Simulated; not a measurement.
# CsCaF3 (Pm-3m):V_Cs, thermodynamic levels from a 60-atom cell

Wanted: the transition levels of a vacancy in CsCaF3 (Pm-3m), from a cell of 60 host atoms with 1 Cs taken out.

Calculated with an electronic-structure code; place-levels on PBEsol runs: charge-transition levels and formation energies with image-charge correction and potential alignment at the atomic sites.

**1. The structure**

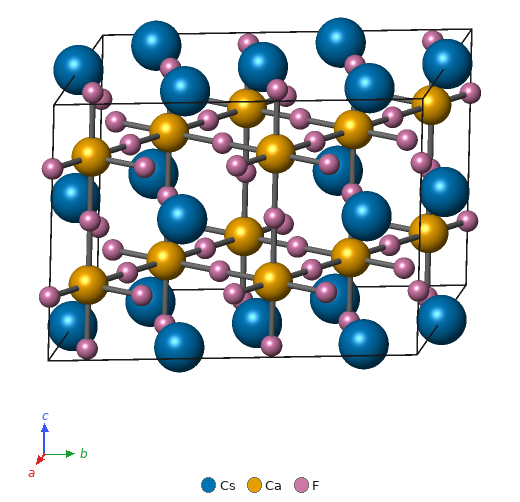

Start, viewed slightly off an axis; caesium blue, calcium orange, fluorine pink. Some periodic images of atoms are drawn too.

The cell holds 59 atoms: 11 Cs, 12 Ca and 36 F. Its edges and angles: a = 10.048 Å, b = 12.710 Å, c = 8.987 Å, α = 90.0°, β = 90.0°, γ = 108.4°. It derives from CsCaF3 (space group Pm-3m). Nearest the centre at fractional (0.667, 0.667, 0.500): F42 at 3.18 Å, F56 at 3.18 Å, F57 at 3.18 Å, F30 at 3.18 Å, F53 at 3.18 Å, F39 at 3.18 Å, F38 at 3.18 Å, F52 at 3.18 Å.

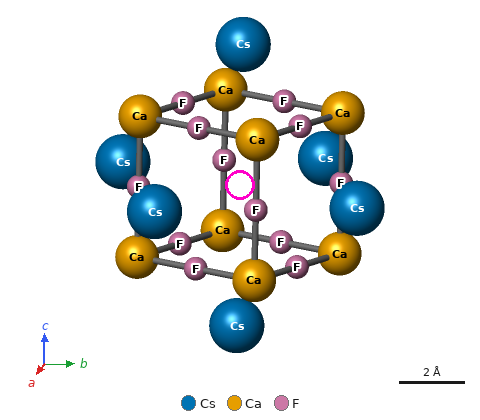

The atoms within 5 Å of the centre. A ring marks the centre wherever it is empty.

Coordinates:

```xyz
59
Lattice="8.9875 4.4937 0.0000 -8.9875 8.9875 0.0000 0.0000 0.0000 8.9875" Properties=species:S:1:pos:R:3 pbc="T T T"
Cs    0.0000    0.0000    0.0000
Cs    0.0000    4.4937    0.0000
Cs    4.4937    4.4937    0.0000
Ca   -2.2469    2.2469    2.2469
Ca    2.2469    2.2469    2.2469
Ca    2.2469    6.7406    2.2469
F     0.0000    2.2469    2.2469
F     4.4937    2.2469    2.2469
F     4.4937    6.7406    2.2469
F    -2.2469    4.4937    2.2469
F     2.2469    4.4937    2.2469
F     6.7406    4.4937    2.2469
F    -2.2469    2.2469    0.0000
F     2.2469    2.2469    0.0000
F     2.2469    6.7406    0.0000
Cs    0.0000    0.0000    4.4937
Cs    0.0000    4.4937    4.4937
Cs    4.4937    4.4937    4.4937
Ca   -2.2469    2.2469    6.7406
Ca    2.2469    2.2469    6.7406
Ca    2.2469    6.7406    6.7406
F     0.0000    2.2469    6.7406
F     4.4937    2.2469    6.7406
F     4.4937    6.7406    6.7406
F    -2.2469    4.4937    6.7406
F     2.2469    4.4937    6.7406
F     6.7406    4.4937    6.7406
F    -2.2469    2.2469    4.4937
F     2.2469    2.2469    4.4937
F     2.2469    6.7406    4.4937
Cs   -4.4937    4.4937    0.0000
Cs   -4.4937    8.9875    0.0000
Cs    0.0000    8.9875    0.0000
Ca   -6.7406    6.7406    2.2469
Ca   -2.2469    6.7406    2.2469
Ca   -2.2469   11.2343    2.2469
F    -4.4937    6.7406    2.2469
F     0.0000    6.7406    2.2469
F     0.0000   11.2343    2.2469
F    -6.7406    8.9875    2.2469
F    -2.2469    8.9875    2.2469
F     2.2469    8.9875    2.2469
F    -6.7406    6.7406    0.0000
F    -2.2469    6.7406    0.0000
F    -2.2469   11.2343    0.0000
Cs   -4.4937    4.4937    4.4937
Cs   -4.4937    8.9875    4.4937
Ca   -6.7406    6.7406    6.7406
Ca   -2.2469    6.7406    6.7406
Ca   -2.2469   11.2343    6.7406
F    -4.4937    6.7406    6.7406
F     0.0000    6.7406    6.7406
F     0.0000   11.2343    6.7406
F    -6.7406    8.9875    6.7406
F    -2.2469    8.9875    6.7406
F     2.2469    8.9875    6.7406
F    -6.7406    6.7406    4.4937
F    -2.2469    6.7406    4.4937
F    -2.2469   11.2343    4.4937
```

Known beforehand: the electronic dielectric constant, 2.41, and the static one, 9.75, from a response run on this crystal (DFPT, PBEsol) at that run's own cell.

The cell's shortest repeat is 9.0 Å.

**2. Charge states**

Levels follow from differences of total energies between charge states, each relaxed by itself.

Each atom starts 0.05 Å or so off its site in a random direction: a symmetric start keeps its symmetry, and would miss off-centre moves and Jahn–Teller distortions. Forces are taken at one point at (¼, ¼, ¼). The cell holds 1 electron more than the neutral one, with a uniform background that keeps it neutral on the whole.

The sampling was tested on the host first: at the k-points planned (1x1x1 shifted 0.25 0.25 0.25) its energy lies 0.000 eV an atom from the dense-mesh value, under the bound of 0.02 eV set for this test; that bounds the host's error, not the defect's.

One state's input; the others differ in charge, spin, start and seed, and in occupations where the table says so.

The input, qm1.relax/input.yaml:

```yaml
crystal:
  lattice:
    - [8.98746522, 4.49373261, 0.0]
    - [-4.49373261, 4.49373261, 0.0]
    - [0.0, 0.0, 4.49373261]
  atoms:
    - { symbol: Cs, position: [0.0, 0.0, 0.0] }
    - { symbol: Cs, position: [0.33333333, 0.66666667, 0.0] }
    - { symbol: Cs, position: [0.66666667, 0.33333333, 0.0] }
    - { symbol: Ca, position: [0.0, 0.5, 0.5] }
    - { symbol: Ca, position: [0.33333333, 0.16666667, 0.5] }
    - { symbol: Ca, position: [0.66666667, 0.83333333, 0.5] }
    - { symbol: F, position: [0.16666667, 0.33333333, 0.5] }
    - { symbol: F, position: [0.5, 0.0, 0.5] }
    - { symbol: F, position: [0.83333333, 0.66666667, 0.5] }
    - { symbol: F, position: [0.16666667, 0.83333333, 0.5] }
    - { symbol: F, position: [0.5, 0.5, 0.5] }
    - { symbol: F, position: [0.83333333, 0.16666667, 0.5] }
    - { symbol: F, position: [0.0, 0.5, 0.0] }
    - { symbol: F, position: [0.33333333, 0.16666667, 0.0] }
    - { symbol: F, position: [0.66666667, 0.83333333, 0.0] }
  supercell: [1, 2, 2]
  defects: [{ vacancy: 47 }]
total_charge: -1
basis:
  ecutwfc: 420
  xc_grid: 2
hamiltonian:
  xc: pbesol
kpoints:
  mp_grid: { grid: [1, 1, 1], shift: [0.25, 0.25, 0.25] }
scf:
  occupations: { method: fixed }
  max_iter: 100
output:
  forces: true
  charged_corrections: { epsilon: 2.41, static_epsilon: 9.75 }
relax:
  f_tol: 0.02
  max_steps: 80
  random_displacement: { amplitude: 0.05, seed: 9967 }
checkpoint:
  write: "../qm1.relax.run"
  compress: false
  write_wavefunctions: true
  write_every: 100000
```

On the command line:

```
> dft run input.yaml --threads 4 --pin off --max-ram 7536MiB --backend cpu --events-out ev --progress --plain --runs-dir out
```

The relaxed structure is kept and the sampling changed to a 2×2×2 shifted mesh.

The run of this state that the levels use, under PBEsol:

The input, qm1.point/input.yaml:

```yaml
crystal:
  checkpoint: "../qm1.relax.run"
  host: checkpoint
total_charge: -1
basis:
  ecutwfc: 420
  xc_grid: 2
hamiltonian:
  xc: pbesol
kpoints:
  mp_grid: { grid: [2, 2, 2], shift: [0.5, 0.5, 0.5] }
scf:
  occupations: { method: fermi_dirac, width: 0.01 }
  max_iter: 100
output:
  forces: true
  eigenvalues: true
  charged_corrections:
    epsilon: 2.41
    static_epsilon: 9.75
    defect_position: [0.666667, 0.666667, 0.5]
  eigenstates: { localisation: true }
  populations: true
  band_densities: [{ bands: [v1, v1] }, { bands: [c1, c1] }]
  write_density: true
  write_potential: true
  volumetric_format: npy
  elf: true
checkpoint:
  read: "../qm1.relax.run"
  write: "../qm1.point.run"
  compress: false
  write_wavefunctions: false
  write_every: 100000
```

Relaxations under PBEsol at one point at (¼, ¼, ¼); times on 4 threads of Intel Xeon 6975P-C (Granite Rapids), shared host:

| charge | moment (μB) | occupations | outcome | steps | largest displacement against the far atoms (Å) | time |
| --- | --- | --- | --- | --- | --- | --- |
| −1 | 0 | fixed | converged | 5 | 0.14 | 42 s |
| 0 | 1 | fixed | not converged | - | - | 1.7 min |
| 0 | 1 | fermi-dirac | converged | 4 | 0.14 | 2.7 min |
| +1 | 0 | fixed | not converged | - | - | 42 s |
| +1 | 0 | fermi-dirac | converged | 4 | 0.14 | 60 s |
| +1 | 2 | fixed | converged | 4 | 0.15 | 3.2 min |

Single points under PBEsol at a 2×2×2 shifted mesh; times on 4 threads of Intel Xeon 6975P-C (Granite Rapids), shared host:

| charge | moment (μB) | occupations | outcome | time |
| --- | --- | --- | --- | --- |
| −1 | 0 | fermi-dirac | converged | 40 s |
| 0 | 1 | fermi-dirac | converged | 2.9 min |
| +1 | 0 | fermi-dirac | converged | 79 s |
| +1 | 2 | fermi-dirac | converged | 5.6 min |

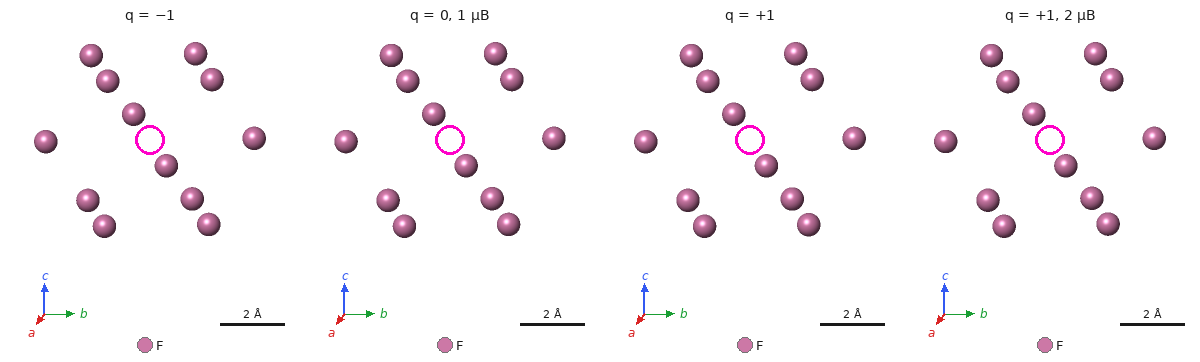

The structures near the centre after relaxation with PBEsol, by charge. A ring marks the centre wherever it is empty. Bonds to atoms that aren't drawn are left out.

Distances (Å) from the ideal centre to the nearest atoms after relaxation with PBEsol:

| charge | moment (μB) | 1. | 2. | 3. | 4. | 5. | 6. |
| --- | --- | --- | --- | --- | --- | --- | --- |
| −1 | 0 | F 3.30 | F 3.30 | F 3.30 | F 3.31 | F 3.31 | F 3.31 |
| 0 | 1 | F 3.30 | F 3.30 | F 3.30 | F 3.31 | F 3.31 | F 3.31 |
| +1 | 0 | F 3.30 | F 3.30 | F 3.31 | F 3.31 | F 3.31 | F 3.31 |
| +1 | 2 | F 3.29 | F 3.30 | F 3.31 | F 3.31 | F 3.31 | F 3.31 |

**3. Levels against the band edges, PBEsol**

A charged cell interacts with its images and the background, and its potential has another zero than the host's. place-levels removes the first by a point-charge model, screened by the static dielectric constant since the ions have relaxed around the charge, and the second by comparing potentials at atoms far from the defect.

The host is a run of the defect-free crystal in the same cutoffs, grids and k-points, so that basis and sampling errors cancel in part in the differences. Its band edges come from a run of the primitive cell that searches the zone for them. The host is run in a cell of 15 atoms on a matching mesh. Chemical potentials are energies per atom of Cs (bcc), run with the same functional and cutoff.

The input, levels.point.yaml:

```yaml
host:
  run: host.point.run
  levels_from: { run: edges.point.run }
states: [qm1.point.run, q0_M1.point.run, qp1.point.run, qp1_M2.point.run]
geometry_from:
  qm1.point.run: qm1.relax.run
  q0_M1.point.run: q0_M1.relax_smeared.run
  qp1.point.run: qp1.relax_smeared.run
  qp1_M2.point.run: qp1_M2.relax.run
chemical_potentials:
  Cs:
    energy: -5585.796162
    dataset: <sha256 of the dataset>
epsilon: 2.41
static_epsilon: 9.75
vertical:
  - { from: qm1.point.run, to: qm1.point_neutral.run }
  - { from: qp1.point.run, to: qp1.point_neutral.run }
  - { from: qp1_M2.point.run, to: qp1_M2.point_neutral.run }
```

On the command line:

```
> dft place-levels levels.point.yaml -- --threads 4 --pin off --max-ram 7536MiB
```

Numbers of over 12 decimals in the logs are rounded to 6 here.

Log:

```text
[... repeated set-up lines and file paths are left out, and long positions are rounded to six places ...]
(+1/0) 0.000 eV above the valence edge (-0.109 eV without the band-filling correction), 7.096 eV under the conduction edge
(0/-1) 0.146 eV above the valence edge, 6.950 eV under the conduction edge
formation energy of charge +1: +6.486 eV with the Fermi level at the valence edge
formation energy of charge 0: +6.486 eV with the Fermi level at the valence edge
formation energy of charge -1: +6.632 eV with the Fermi level at the valence edge
vertical -1 to 0: no energy, since no alignment is typed
  the change from vertical[0].from (qm1.point.run) to vertical[0].to (qm1.point_neutral.run): by its potential at epsilon 2.41 it stands at 0.667 0.667 0.002, with an rms radius of about 6.9 Å (3.8 4.2 3.9 Å across the planes of the cell's vectors); [...]
vertical +1 to 0: no energy, since no alignment is typed
  the change from vertical[1].from (qp1.point.run) to vertical[1].to (qp1.point_neutral.run): by its potential at epsilon 2.41 it is spread over the cell along a vector, with an rms radius of about 8.4 Å (4.6 5.8 3.9 Å across the planes of the cell's [...]
vertical +1 to 0: no energy, since no alignment is typed
  the change from vertical[2].from (qp1_M2.point.run) to vertical[2].to (qp1_M2.point_neutral.run): by its potential at epsilon 2.41 it is spread over the cell along a vector, with an rms radius of about 8.4 Å (4.6 5.8 3.9 Å across the planes of the cell's [...]
  edges by pbesol of host.levels_from (edges.point.run), its mesh sampled to repeats of 26.96 Å (the valence edge +0.030 eV and the conduction edge -0.477 eV from those of the host's own run), gap 7.096 eV; the host is sampled to repeats of 26.96 Å
  the defect's cells are sampled to repeats of 26.96 Å, like sampling
  charge +1: -111888.8382 eV with its correction of -0.407 eV, at epsilon 9.75, aligned at sites: -0.6062 eV, mean over 39 atomic sites at or beyond 4.49 Å from the defect at [0.6667, 0.6667, 0.5000], with +0.000000 for the charge's moments and without [...]
  states[3] (qp1_M2.point.run): levels filled in part (TS 0.032 eV): its energy is of no whole electron's
  charge 0: +0.000 eV for its dipole among its images, +0.000 omitted
  states[1] (q0_M1.point.run): levels filled in part (TS 0.022 eV): its energy is of no whole electron's
  charge -1: -111883.3956 eV with its correction of +0.579 eV, at epsilon 9.75, aligned at sites: -0.3793 eV, mean over 39 atomic sites at or beyond 4.49 Å from the defect at [0.6667, 0.6667, 0.5000], with +0.000000 for the charge's moments and without [...]
  charge +1: states[2] (qp1.point.run) stands 0.044 eV higher, with a moment of 0.00 μB against 2.00
  states[2] (qp1.point.run): levels filled in part (TS 0.048 eV): its energy is of no whole electron's
  of states[3] (qp1_M2.point.run): it parts from the run at its places by a charge that spreads by about 4.6 Å along one vector (1.7 Å or more is wide), by its potential at epsilon 2.41, taken for that of held ions (one typed too small widens it), where the [...]
  of states[0] (qm1.point.run): it parts from the run at its places by a charge that spreads by about 3.9 Å along one vector (1.6 Å or more is wide), by its potential at epsilon 2.41, taken for that of held ions (one typed too small widens it), where the cell [...]
  of states[2] (qp1.point.run): it parts from the run at its places by a charge that spreads by about 4.6 Å along one vector (1.7 Å or more is wide), by its potential at epsilon 2.41, taken for that of held ions (one typed too small widens it), where the cell [...]
  of vertical[0].from (qm1.point.run): it parts from the run at its places by a charge that spreads by about 3.9 Å along one vector (1.6 Å or more is wide), by its potential at epsilon 2.41, taken for that of held ions (one typed too small widens it), where [...]
  vertical[0].to (qm1.point_neutral.run): levels filled in part (TS 0.023 eV): its energy is of no whole electron's
  vertical[1].from (qp1.point.run): levels filled in part (TS 0.048 eV): its energy is of no whole electron's
  of vertical[1].from (qp1.point.run): its displacements don't fall off away from the defect: farther atoms stand 0.011 Å off the host's places. [...]
  vertical[1].to (qp1.point_neutral.run): levels filled in part (TS 0.022 eV): its energy is of no whole electron's
  of vertical[1].to (qp1.point_neutral.run): its displacements don't fall off away from the defect: farther atoms stand 0.011 Å off the host's places. [...]
  vertical[2].from (qp1_M2.point.run): levels filled in part (TS 0.032 eV): its energy is of no whole electron's
  of vertical[2].from (qp1_M2.point.run): it parts from the run at its places by a charge that spreads by about 4.6 Å along one vector (1.7 Å or more is wide), by its potential at epsilon 2.41, taken for that of held ions (one typed too small widens it), [...]
  vertical[2].to (qp1_M2.point_neutral.run): levels filled in part (TS 0.022 eV): its energy is of no whole electron's
```

It took 0.42 s on 4 threads of Intel Xeon 6975P-C (Granite Rapids), shared host.

Levels between the charges placed, in eV above the valence top:

|  | gap (eV) | (+1/0) | (0/−1) |
| --- | --- | --- | --- |
| PBEsol | 7.10 | 0.00 | 0.15 |

Corrections by state:

| charge | moment (μB) | image terms and alignment (eV) | band filling (eV) | ε used | over the lowest of its charge, as the program ranks them, band filling apart (eV) |
| --- | --- | --- | --- | --- | --- |
| +1 | 2.0 | -0.407 | -0.109 | 9.75 | 0.000 |
| 0 | 1.0 | 0.000 | - | - | 0.000 |
| −1 | 0.0 | 0.579 | - | 9.75 | 0.000 |
| +1 | 0.0 | -0.400 | - | 9.75 | 0.044 |

The charged structures listed were also run neutral, and place-levels reads from each pair, by the potential or the spins, how wide the charge is by which they differ; that can be the carrier of either run.

| charge | rms radius (Å) | spread where it is widest against the cell (Å) | wide from (Å) | reading |
| --- | --- | --- | --- | --- |
| +1 | 8.4 | 4.60 | 1.65 | wide |
| −1 | 6.9 | 3.91 | 1.56 | wide |

The neutral runs of these pairs need not share the spin of the lowest neutral state, and very wide values only mean spread over the cell.

From the program's caveats on the states, each cut to its opening words:

- charge +1 (2 μB), +1: it parts from the run at its places by a charge that spreads by about 4.6 Å along one vector (1.7 Å or more is wide), by its potential at epsilon 2.41, taken [...]
- charge +1 (2 μB): a band-filling correction moves a carrier to the host's band edge, which changes its energy by -0.109 eV
- charge −1: it parts from the run at its places by a charge that spreads by about 3.9 Å along one vector (1.6 Å or more is wide), by its potential at epsilon 2.41, taken [...]
- charge +1: its displacements don't fall off away from the defect: farther atoms stand 0.011 Å off the host's places

Chemical potentials of the elements' reference phases, run alike. Formation energies (elemental references), with the Fermi level at the valence top and at the conduction bottom (gap 7.10 eV):

| charge | at valence top (eV) | at conduction bottom (eV) | correction included (eV) |
| --- | --- | --- | --- |
| +1 | 6.49 | 13.58 | -0.52 |
| 0 | 6.49 | 6.49 | 0.00 |
| −1 | 6.63 | -0.46 | 0.58 |

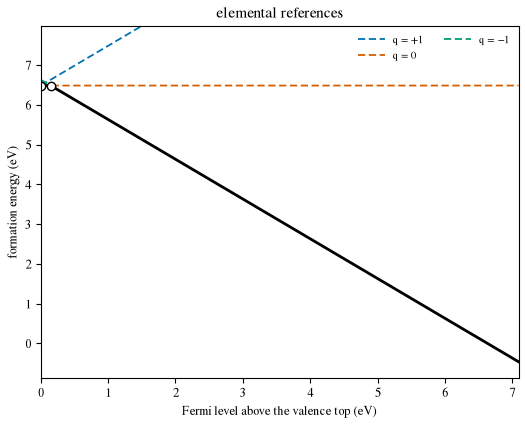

Formation energy against Fermi level; the thick line follows the lowest charge state and circles mark the transition levels.

**4. A changed set-up**

The levels are placed again with one choice changed, to see how much they rest on it.

levels.try0.yaml is levels.point.yaml with these lines changed:

```diff
-epsilon: 2.41
-static_epsilon: 9.75
+epsilon: 500.0
+static_epsilon: 500.0
```

On the command line:

```
> dft place-levels levels.try0.yaml -- --threads 4 --pin off --max-ram 7536MiB
```

Log:

```text
(+1/0) 0.011 eV above the valence edge, 7.085 eV under the conduction edge
(0/-1) 0.017 eV above the valence edge, 7.079 eV under the conduction edge
formation energy of charge +1: +6.475 eV with the Fermi level at the valence edge
formation energy of charge 0: +6.486 eV with the Fermi level at the valence edge
formation energy of charge -1: +6.503 eV with the Fermi level at the valence edge
vertical -1 to 0: no energy, since no alignment is typed
vertical +1 to 0: no energy, since no alignment is typed
vertical +1 to 0: no energy, since no alignment is typed
[...]
[... the lines on each state left out ...]
```

Wall time 0.37 s (4 threads of Intel Xeon 6975P-C (Granite Rapids), shared host).

The change: a very large dielectric constant, which removes the point-charge term and changes the alignment.

Levels in eV above the valence top; the changed ones are not the defect's:

|  | gap (eV) | (+1/0) | (0/−1) |
| --- | --- | --- | --- |
| changed | 7.10 | 0.01 | 0.02 |
| as set up | 7.10 | 0.00 | 0.15 |

The largest shift is 0.13 eV, band-filling terms included.

**5. Another choice**

The levels are placed again with one choice changed, to see how much they rest on it.

levels.try1.yaml is levels.point.yaml with these lines changed:

```diff
-epsilon: 2.41
-static_epsilon: 9.75
+epsilon: 1.0001
+static_epsilon: 1.0001
```

On the command line:

```
> dft place-levels levels.try1.yaml -- --threads 4 --pin off --max-ram 7536MiB
```

Log:

```text
[...]
(0/-1) 1.298 eV above the valence edge, 5.798 eV under the conduction edge
formation energy of charge +1: +6.486 eV with the Fermi level at the valence edge
formation energy of charge 0: +6.486 eV with the Fermi level at the valence edge
formation energy of charge -1: +7.784 eV with the Fermi level at the valence edge
vertical -1 to 0: no energy, since no alignment is typed
vertical +1 to 0: no energy, since no alignment is typed
vertical +1 to 0: no energy, since no alignment is typed
[...]
[... the lines on each state left out ...]
```

It took 0.38 s on 4 threads of Intel Xeon 6975P-C (Granite Rapids), shared host.

The change: no screening of the image charge.

Levels in eV above the valence top; the changed ones are not the defect's:

|  | gap (eV) | (+1/0) | (0/−1) |
| --- | --- | --- | --- |
| changed | 7.10 | 0.00 | 1.30 |
| as set up | 7.10 | 0.00 | 0.15 |

The largest shift is 1.15 eV, band-filling terms included.

**6. Outcome**

| Quantity | Value |
| --- | --- |
| gap of the host | 7.10 eV (PBEsol) |
| level (plus 1/0) | 0.00 eV above the valence top (-0.11 eV above the valence top without the band-filling term) |
| level (0/minus 1) | 0.15 eV above the valence top |
| lowest of the charges placed, just above the valence top (0.02 eV) | 0 |
| lowest of the charges placed, just below the conduction bottom (0.02 eV) | −1 |
| lowest formation energy at mid-gap of the charges run, elemental references | 3.08 eV |

Of the charges placed (−1, 0 and +1), the lowest changes at 0.15 eV (0/−1) above the valence top, in a gap of 7.10 eV. (0/−1) lies nearer to a band edge than the share of the finite-size correction in it (0.58 eV), and that correction holds for a localised charge alone. (0/−1) lies 0.15 eV from a band edge, less than the doubt on such levels. Charges below −1 were not placed, so these runs say nothing of levels that involve them. States placed: +1 at 2 μB and 0 μB; 0 at 1 μB; −1 at 0 μB. Other spin states or structures, where not listed, weren't placed. The program finds carriers beyond a band edge of the host and adds a band-filling term at charge +1 (-0.11 eV); steps to such a charge show no bound level, and a defect level inside a band would be read the same way. What this leaves open: the images are only 9.0 Å apart; PBEsol makes the gap too small and tends to spread out bound carriers; where a gas molecule sets a chemical potential or the host's formation energy, its binding is uncorrected; spin–orbit coupling, which can matter with heavy atoms, is left out.

[Logs are printed without paths, hosts, clocks, repeated set-up lines and the standing remarks that a program may print on its own settings, such as how far it seeks lower states.]

[Hosts, paths, dates, database ids (printed as entryN), source tags and the programs' standing remarks are cut or masked in the printed files.]

[Where a table of states has a column of steps, it counts the stored structures, which are thinned; the runs took as many ionic steps or more.]

[A defect's name tells the site on which it was built; relaxed atoms can leave that site.]

[For some hosts the program warned that the k-mesh of the response run may be too coarse for force constants and the static dielectric constant; such warnings are not shown here.]
